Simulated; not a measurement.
## Ge$_{53}$Si: geometry relaxation (part 1 of 3)

System: Ge$_{53}$Si (defect cell, 54 atoms in the cell).
Method: DFT PBE, scalar-relativistic, plane waves, PAW, spin-polarised.

The structure derives from an entry of the Crystallography Open Database.

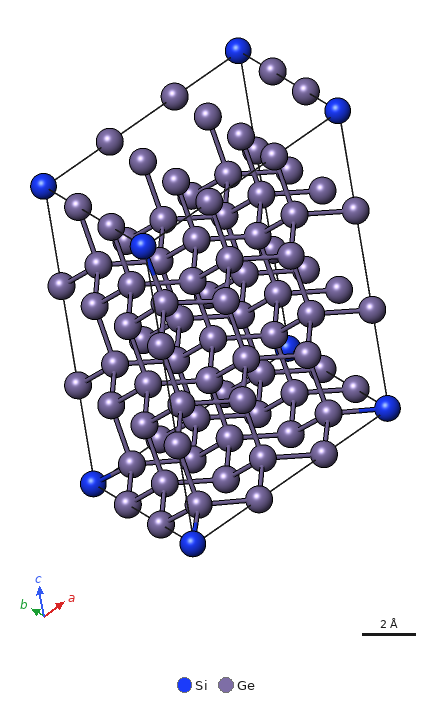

Fig. 1: The structure as given in the input (ball-and-stick view of the cell of the calculation, seen slightly off an axis). An atom can appear more than once, as a periodic image.

### The input
```yaml
crystal:
  lattice:
    - [0.0, 8.48673, 8.48673]
    - [8.48673, 0.0, 8.48673]
    - [8.48673, 8.48673, 0.0]
  atoms:
    - { symbol: Si, position: [-0.0059788978, -0.0004570403, 0.004879042], spin: 0.5 }
    - { symbol: Ge, position: [0.0, 0.0, 0.333333] }
    - { symbol: Ge, position: [0.0, 0.0, 0.666667] }
    - { symbol: Ge, position: [0.0, 0.333333, 0.0] }
    - { symbol: Ge, position: [0.0, 0.333333, 0.333333] }
    - { symbol: Ge, position: [0.0, 0.333333, 0.666667] }
    - { symbol: Ge, position: [0.0, 0.666667, 0.0] }
    - { symbol: Ge, position: [0.0, 0.666667, 0.333333] }
    - { symbol: Ge, position: [0.0, 0.666667, 0.666667] }
    - { symbol: Ge, position: [0.333333, 0.0, 0.0] }
    - { symbol: Ge, position: [0.333333, 0.0, 0.333333] }
    - { symbol: Ge, position: [0.333333, 0.0, 0.666667] }
    - { symbol: Ge, position: [0.333333, 0.333333, 0.0] }
    - { symbol: Ge, position: [0.333333, 0.333333, 0.333333] }
    - { symbol: Ge, position: [0.333333, 0.333333, 0.666667] }
    - { symbol: Ge, position: [0.333333, 0.666667, 0.0] }
    - { symbol: Ge, position: [0.333333, 0.666667, 0.333333] }
    - { symbol: Ge, position: [0.333333, 0.666667, 0.666667] }
    - { symbol: Ge, position: [0.666667, 0.0, 0.0] }
    - { symbol: Ge, position: [0.666667, 0.0, 0.333333] }
    - { symbol: Ge, position: [0.666667, 0.0, 0.666667] }
    - { symbol: Ge, position: [0.666667, 0.333333, 0.0] }
    - { symbol: Ge, position: [0.666667, 0.333333, 0.333333] }
    - { symbol: Ge, position: [0.666667, 0.333333, 0.666667] }
    - { symbol: Ge, position: [0.666667, 0.666667, 0.0] }
    - { symbol: Ge, position: [0.666667, 0.666667, 0.333333] }
    - { symbol: Ge, position: [0.666667, 0.666667, 0.666667] }
    - { symbol: Ge, position: [0.085671837, 0.0841572851, 0.0779680028], spin: 0.5 }
    - { symbol: Ge, position: [0.083333, 0.083333, 0.416667] }
    - { symbol: Ge, position: [0.0837567914, 0.0834741247, 0.7561558655], spin: 0.5 }
    - { symbol: Ge, position: [0.083333, 0.416667, 0.083333] }
    - { symbol: Ge, position: [0.083333, 0.416667, 0.416667] }
    - { symbol: Ge, position: [0.083333, 0.416667, 0.75] }
    - { symbol: Ge, position: [0.0833732774, 0.7480452913, 0.080758884], spin: 0.5 }
    - { symbol: Ge, position: [0.083333, 0.75, 0.416667] }
    - { symbol: Ge, position: [0.083333, 0.75, 0.75] }
    - { symbol: Ge, position: [0.416667, 0.083333, 0.083333] }
    - { symbol: Ge, position: [0.416667, 0.083333, 0.416667] }
    - { symbol: Ge, position: [0.416667, 0.083333, 0.75] }
    - { symbol: Ge, position: [0.416667, 0.416667, 0.083333] }
    - { symbol: Ge, position: [0.416667, 0.416667, 0.416667] }
    - { symbol: Ge, position: [0.416667, 0.416667, 0.75] }
    - { symbol: Ge, position: [0.416667, 0.75, 0.083333] }
    - { symbol: Ge, position: [0.416667, 0.75, 0.416667] }
    - { symbol: Ge, position: [0.416667, 0.75, 0.75] }
    - { symbol: Ge, position: [0.7552132837, 0.0872791831, 0.0790035199], spin: 0.5 }
    - { symbol: Ge, position: [0.75, 0.083333, 0.416667] }
    - { symbol: Ge, position: [0.75, 0.083333, 0.75] }
    - { symbol: Ge, position: [0.75, 0.416667, 0.083333] }
    - { symbol: Ge, position: [0.75, 0.416667, 0.416667] }
    - { symbol: Ge, position: [0.75, 0.416667, 0.75] }
    - { symbol: Ge, position: [0.75, 0.75, 0.083333] }
    - { symbol: Ge, position: [0.75, 0.75, 0.416667] }
    - { symbol: Ge, position: [0.75, 0.75, 0.75] }
magnetization:
  spin_polarized: true
basis:
  ecutwfc: 420
  fft_grid_basis: typed
kpoints:
  mp_grid: { grid: [1, 1, 1] }
hamiltonian:
  xc: pbe
  pseudopotentials: { kind: paw }
scf:
  occupations: { method: gaussian, width: 0.05 }
output:
  forces: true
  stress: false
  eigenvalues: false
  bader: false
  write_density: false
  volumetric_format: npy
  populations: true
relax:
  adjacent_minimum: "off"
  max_steps: 30
  f_tol: 0.05
```

Launched with:
```bash
dft run input.yaml --threads 8 --pin off --max-ram 16384MiB --backend cpu --events-out ev --progress --plain --runs-dir out
```

### What the program printed
```
settings of this run that can trade accuracy for cost: output.eigenvalues: false. Do not mix this run's numbers with those of runs without the same settings; the input reference describes each key
Engine: dft, aarch64-unknown-linux-gnu
Pseudopotentials: kind: paw
Pseudopotential: Si, paw, valence charge 4, recommended cutoff 420 eV (normal), Si.paw
Pseudopotential: Ge, paw, valence charge 14, recommended cutoff 420 eV (normal), Ge.paw
Functional definition: PBE
  parameter kappa = 0.804
  parameter beta = 0.06672455060314922
  exchange = pbe_x(kappa = kappa, mu = beta*pi^2/3)
  correlation = pbe_c(beta = beta)
Crystal: 54 atoms, lattice volume = 1222.506 Å³
Basis set: ecut = 420 eV, 23973 PW (Γ), exchange–correlation on 162×162×162 points (8 copies of the dense FFT grid, shifted against one another)
Bands: 450, of which v1, the nominal top of the filled ones, is band 373 counted from 1 (372 counted from 0)
Symmetry: 1 space group operations
Space group: P1 (ITA 1), of the structure as read, at distance tolerance 1.1e-4 Å
Magnetic group: BNS 1.1 (UNI 1), of the structure as read, at distance tolerance 1.1e-4 Å
k-points: 1
Non-local potential: Si, projectors of the file, l = 0: 2, l = 1: 2, l = 2: 2
Non-local potential: Ge, projectors of the file, l = 0: 2, l = 1: 2, l = 2: 3, l = 3: 1
PAW form: soft (Blöchl's): semilocal exchange-correlation on the pseudo side does not see the compensation charge
PAW one-centre angular grid: Si, 110 points (default); XC on 64 Gauss nodes
PAW one-centre angular grid: Ge, 590 points (default); XC on 64 Gauss nodes
Initial density: superposition of atomic densities (chi_scale 0.1, normalization cell)
Starting moments: Σ|m| = 2.5 μB on 5 of 54 sites
Initial wavefunctions: pseudopotential atomic-orbital guess
Functional: x = pbe(κ = 0.804, μ = 0.2195149727645171), c = pbe(β = 0.06672455060314922)
iter 1 solved again at ethr=2.29e-3 eV; its pass at ethr=3.10e-3 eV (dr2=1.71e1 eV) is discarded
SCF iter   1: F=—  HF=-228250.050724 eV  |F-HF|=—  |Δ(HF+E_count)|=         —  Δρ=2.39e-2 (↑2.31e-2 ↓2.39e-2)  dr2=1.71e1  dr2_m=1.97e0  M=0.703 μB ∫|m|=0.748 μB  β_m=0.30  ethr=2.29e-3  ⟨swp⟩=1.0  Hψ=4260  notcnv=0
preconditioner: auto → Kerker (q_TF=auto, 2.513 Å⁻¹)  [metal: Δε(μ)=0.024 eV  Ē_g=22.365 eV  σ=0.050 eV  W_gap=0.27  n_scr=330 (ndim 8)  ℏωp=29.0 eV  f_vac=0.000  D(μ)=60.31/eV (n_scr^D=536)]
spin=Collinear: Kerker preconditioning applied to the charge; magnetization (m = ρ↑ − ρ↓) channel mixes plain (no charge-response kernel on spin).
SCF iter   2: F=—  HF=-228249.651406 eV  |F-HF|=—  |Δ(HF+E_count)|=   3.99e-1  Δρ=1.86e-2 (↑1.78e-2 ↓1.86e-2)  dr2=1.19e1  dr2_m=9.81e-1  M=0.644 μB ∫|m|=0.681 μB  β_m=0.30  ethr=2.29e-3  ⟨swp⟩=1.0  Hψ=900  notcnv=0
SCF iter   3: F=—  HF=-228247.732608 eV  |F-HF|=—  |Δ(HF+E_count)|=    1.92e0  Δρ=7.80e-3 (↑7.48e-3 ↓7.80e-3)  dr2=8.78e-1  dr2_m=4.88e-1  M=0.475 μB ∫|m|=0.519 μB  β_m=0.30  ethr=1.60e-3  ⟨swp⟩=3.0  Hψ=2112  notcnv=0  defer=23
SCF iter   4: F=—  HF=-228247.922150 eV  |F-HF|=—  |Δ(HF+E_count)|=   1.90e-1  Δρ=5.51e-3 (↑5.50e-3 ↓5.51e-3)  dr2=4.71e-1  dr2_m=2.42e-1  M=0.377 μB ∫|m|=0.417 μB  β_m=0.30  ethr=1.18e-4  ⟨swp⟩=3.0  Hψ=1552  notcnv=0  defer=104
SCF iter   5: F=—  HF=-228248.283273 eV  |F-HF|=—  |Δ(HF+E_count)|=   3.61e-1  Δρ=3.50e-3 (↑3.50e-3 ↓3.32e-3)  dr2=4.67e-2  dr2_m=1.20e-1  M=0.288 μB ∫|m|=0.326 μB  β_m=0.30  ethr=6.31e-5  ⟨swp⟩=3.0  Hψ=1552  notcnv=0  defer=104
SCF iter   6: F=—  HF=-228248.358864 eV  |F-HF|=—  |Δ(HF+E_count)|=   7.56e-2  Δρ=2.36e-3 (↑2.36e-3 ↓2.34e-3)  dr2=6.82e-3  dr2_m=5.98e-2  M=0.249 μB ∫|m|=0.280 μB  β_m=0.30  ethr=6.26e-6  ⟨swp⟩=2.0  Hψ=1552  notcnv=0  defer=104
SCF iter   7: F=—  HF=-228248.378859 eV  |F-HF|=—  |Δ(HF+E_count)|=   2.00e-2  Δρ=1.68e-3 (↑1.62e-3 ↓1.68e-3)  dr2=1.34e-3  dr2_m=2.98e-2  M=0.217 μB ∫|m|=0.243 μB  β_m=0.30  ethr=9.15e-7  ⟨swp⟩=2.0  Hψ=1524  notcnv=0  defer=104
Mixer restart at iter 7: flushing history
spin-set hold released at iteration 7 (site moments contracting): the magnetisation degrees of freedom join the quasi-Newton model from the next iteration; the mixer history was flushed
SCF iter   8: F=—  HF=-228248.382555 eV  |F-HF|=—  |Δ(HF+E_count)|=   3.70e-3  Δρ=1.18e-3 (↑1.16e-3 ↓1.18e-3)  dr2=9.29e-4  dr2_m=1.49e-2  M=0.184 μB ∫|m|=0.206 μB  β_m=0.65  ethr=1.80e-7  ⟨swp⟩=2.0  Hψ=1542  notcnv=0  defer=113
SCF iter   9: F=—  HF=-228248.388676 eV  |F-HF|=—  |Δ(HF+E_count)|=   6.12e-3  Δρ=9.24e-5 (↑9.24e-5 ↓8.08e-5)  dr2=1.14e-4  dr2_m=4.36e-5  M=0.082 μB ∫|m|=0.091 μB  β_m=0.59  ethr=1.25e-7  ⟨swp⟩=2.0  Hψ=1524  notcnv=0  defer=113
SCF iter  10: F=—  HF=-228248.388730 eV  |F-HF|=—  |Δ(HF+E_count)|=   5.43e-5  Δρ=5.23e-5 (↑5.23e-5 ↓4.45e-5)  dr2=5.82e-5  dr2_m=2.00e-5  M=0.063 μB ∫|m|=0.069 μB  β_m=0.79  ethr=8.38e-9  ⟨swp⟩=1.5  Hψ=2495  notcnv=0
SCF iter  11: F=—  HF=-228248.388887 eV  |F-HF|=—  |Δ(HF+E_count)|=   1.57e-4  Δρ=2.04e-5 (↑2.04e-5 ↓1.90e-5)  dr2=2.10e-5  dr2_m=3.57e-6  M=0.030 μB ∫|m|=0.033 μB  β_m=0.90  ethr=7.80e-9  ⟨swp⟩=3.0  Hψ=1872  notcnv=0
SCF iter  12: F=-228248.388907 eV  HF=-228248.388911 eV  |F-HF|=3.78e-6  |Δ(HF+E_count)|=   2.34e-5  Δρ=5.89e-6 (↑4.94e-6 ↓5.89e-6)  dr2=5.69e-6  dr2_m=1.65e-7  M=0.006 μB ∫|m|=0.006 μB  ethr=2.82e-9  ⟨swp⟩=3.0  Hψ=1872  notcnv=0
WARN: the starting moments were not kept: the SCF closed with an absolute magnetisation of 6.4e-3 μB, where they sum to 2.5 μB in size (5 sites). That is at most 0.1 of that sum. Measured as dr2_m measures the in/out step, that magnetisation stands 2.4e-7 eV from none, at or under the dr2_threshold of 6.3e-5 eV: it is no larger than a step whose dr2_m would equal this threshold. The system may hold no moment; this SCF shows only that its start led to no more than that. To try another start: raise the starting moments (crystal.atoms[].spin, magnetization.per_species, magnetization.initial_magnetization, or on a non-collinear deck that types none of these the spinor_matrix: blocks that start its atoms; where the total moment is fixed, keep their sum and leave initial_magnetization as it is; typed ones take the place of any that the run laid by itself, positive ones on a crystal's lanthanoids without a Hubbard term where scf.initial_density.shell_occupations: [] is typed) or, if the notice of its spin-set hold's release reads "site moments contracting" or "site moments show no strong build", lengthen the hold (scf.mixing.spin_hold: { on: { confirm: 4 } }). Each may lead to a state that holds a moment. A second SCF, from the converged charge density, with the starting moments and any scf.initial_density.shell_occupations laid on it anew, would have followed, and was not run: the deck does not ask for one (magnetization.retry_lost_moments is false, the default). To let it run, set magnetization.retry_lost_moments: true and run the deck again, where that key's refused combinations let it; where memory then withholds it, that run's warning says so.
SCF 1 converged in 12 iterations: F = -228248.388907 eV  dr2 = 5.69e-6
  greatest PAW one-centre occupation: 0.998 electrons in one spin orbital (limit 2), on the Ge atom at site 21 (counted from 0), in its partial waves of l = 2
relax step   1: F+E_penalty+E_count = -228248.38890676 eV  Δ(F+E_penalty+E_count) = +0.000e0 eV  max|allowed force component| = 8.511e-1 eV/Å  Δτ_max = 0.0000 Å  (12 SCF iters, dr2 threshold 6.25e-5 eV, accepted)
Initial density: handed on by an earlier stage of this run
Starting moments: Σ|m| = 2.5 μB on 5 of 54 sites; this step starts from the density that it was given
Initial wavefunctions: those handed on with the density
iter 1 solved again at ethr=3.79e-6 eV; its pass at ethr=3.10e-3 eV (dr2=2.83e-2 eV) is discarded
SCF iter   1: F=—  HF=-228248.446148 eV  |F-HF|=—  |Δ(HF+E_count)|=         —  Δρ=3.21e-3 (↑2.01e-3 ↓3.21e-3)  dr2=2.92e-2  dr2_m=7.01e-2  M=0.003 μB ∫|m|=0.048 μB  β_m=0.30  ethr=3.79e-6  ⟨swp⟩=2.0  Hψ=2404  notcnv=0  defer=124
preconditioner: auto → Resta (q_TF=auto, 2.513 Å⁻¹)  ε∞=2.7  [insulator: Δε(μ)=0.062 eV  Ē_g=22.406 eV  σ=0.050 eV  W_gap=0.61  n_scr=330 (ndim 8)  ℏωp=29.0 eV  f_vac=0.098  D(μ)=41.33/eV (n_scr^D=330)  ε∞_Penn≈2.7]
spin=Collinear: Resta preconditioning applied to the charge; magnetization (m = ρ↑ − ρ↓) channel mixes plain (no charge-response kernel on spin).
SCF iter   2: F=—  HF=-228248.471066 eV  |F-HF|=—  |Δ(HF+E_count)|=   2.49e-2  Δρ=2.24e-3 (↑1.44e-3 ↓2.24e-3)  dr2=1.15e-2  dr2_m=3.48e-2  M=0.003 μB ∫|m|=0.039 μB  β_m=0.63  ethr=3.79e-6  ⟨swp⟩=2.0  Hψ=923  notcnv=0  defer=124
SCF iter   3: F=—  HF=-228248.497919 eV  |F-HF|=—  |Δ(HF+E_count)|=   2.69e-2  Δρ=1.63e-4 (↑1.51e-4 ↓1.63e-4)  dr2=2.42e-3  dr2_m=1.46e-4  M=0.002 μB ∫|m|=0.013 μB  β_m=0.58  ethr=1.54e-6  ⟨swp⟩=2.0  Hψ=1259  notcnv=0  defer=124
SCF iter   4: F=—  HF=-228248.497703 eV  |F-HF|=—  |Δ(HF+E_count)|=   2.16e-4  Δρ=4.98e-5 (↑4.98e-5 ↓3.79e-5)  dr2=1.01e-4  dr2_m=3.39e-6  M=0.002 μB ∫|m|=0.009 μB  β_m=0.68  ethr=3.24e-7  ⟨swp⟩=2.0  Hψ=940  notcnv=0  defer=124
iter 5 did not close the SCF: its close was put off for a magnetic moment that had not settled (scf_convergence_deferred on its scf_iter line)
SCF iter   5: F=-228248.497729 eV  HF=-228248.497726 eV  |F-HF|=2.72e-6  |Δ(HF+E_count)|=   2.32e-5  Δρ=1.62e-5 (↑1.62e-5 ↓1.57e-5)  dr2=1.20e-5  dr2_m=5.85e-7  M=0.001 μB ∫|m|=0.005 μB  β_m=0.72  ethr=6.07e-9  ⟨swp⟩=2.0  Hψ=2462  notcnv=0
SCF iter   6: F=-228248.497734 eV  HF=-228248.497733 eV  |F-HF|=8.27e-7  |Δ(HF+E_count)|=   6.76e-6  Δρ=5.96e-6 (↑5.80e-6 ↓5.96e-6)  dr2=1.84e-6  dr2_m=8.19e-8  M=0.001 μB ∫|m|=0.003 μB  ethr=1.60e-9  ⟨swp⟩=1.0  Hψ=2432  notcnv=0
the starting moments were not kept: the SCF closed with an absolute magnetisation of 3.2e-3 μB, where they sum to 2.5 μB in size (5 sites). That is at most 0.1 of that sum. Measured as dr2_m measures the in/out step, that magnetisation stands 5.7e-8 eV from none, at or under the dr2_threshold of 4.5e-5 eV: it is no larger than a step whose dr2_m would equal this threshold.
SCF 2 converged in 6 iterations: F = -228248.497734 eV  dr2 = 1.84e-6
  greatest PAW one-centre occupation: 0.998 electrons in one spin orbital (limit 2), on the Ge atom at site 53 (counted from 0), in its partial waves of l = 2
```

Cost: the run behind this (54 atoms in its input) took 41 s (wall time) on 8 threads of Arm Neoverse V2, with a peak memory of 3 GiB. The host was shared with other jobs. The program was a development build.
